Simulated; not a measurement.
This input was run:

```
crystal:
  lattice:
    - [2.2483749769, 1.2980998982, 4.5884085403]
    - [-2.2483749769, 1.2980998982, 4.5884085403]
    - [0.0, -2.5961997963, 4.5884085403]
  atoms:
    - { symbol: Mo, position: [0.5, 0.5, 0.5] }
    - { symbol: W, position: [0.6999328302, 0.6999328302, 0.6999328302] }
    - { symbol: W, position: [0.1001149394, 0.1001149394, 0.1001149394] }
    - { symbol: W, position: [0.8998850606, 0.8998850606, 0.8998850606] }
    - { symbol: W, position: [0.3000671698, 0.3000671698, 0.3000671698] }
basis:
  ecutwfc: 420
kpoints:
  mp_grid: { grid: [12, 12, 12] }
  band_path:
    path:
      - [[0.0, 0.0, 0.0], [0.5, 0.5, 0.5], [0.77997518, 0.22002482, 0.5]]
      - [[0.5, -0.22002482, 0.22002482], [0.5, 0.0, 0.0], [0.0, 0.0, 0.0], [0.36001241, -0.36001241, 0.0]]
      - [[0.63998759, 0.0, 0.36001241], [0.5, 0.0, 0.5], [0.0, 0.0, 0.0]]
    npoints: 14
hamiltonian:
  xc: pbesol
scf:
  occupations: { method: gaussian, width: 0.1 }
  n_extra_bands: 12
output:
  forces: true
  stress: true
  eigenvalues: true
  populations: true
  dos: { projected: true, de: 0.02, nscf_kmesh: { grid: [15, 15, 15] } }
  bader: true
  write_density: true
  write_potential: true
  elf: true
  volumetric_format: npy
```

Command:
```bash
dft run input.yaml --threads 1 --pin off --max-ram 2560MiB --backend cpu --events-out ev --progress --plain --runs-dir out
```

What will the band structure look like? The path is Γ–T–H2|H0–L–Γ–S0|S2–F–Γ.

A metal: 2 bands cross the Fermi level along this path. Bands cross the Fermi level on every line of the path. At Γ the nearest levels lie 1.25 eV below and 1.96 eV above the Fermi level.

The structure is an invented one, so it need not be a known or stable phase. The cell is at −8 GPa in this functional. Spin-orbit coupling is left out, which matters for W.

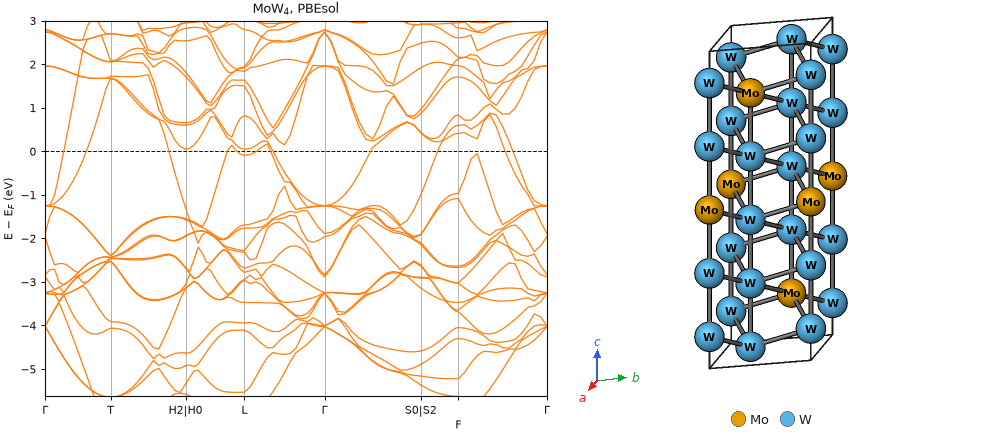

Band structure, beside the structure. Energies are counted from the Fermi level.

The PBEsol single point behind this (5 atoms in its input) needed 2.9 min on one thread of AMD EPYC 7R43 (Zen 3), with a peak memory of 1.1 GiB. The host was shared, so the time is rough. The program was a development build.
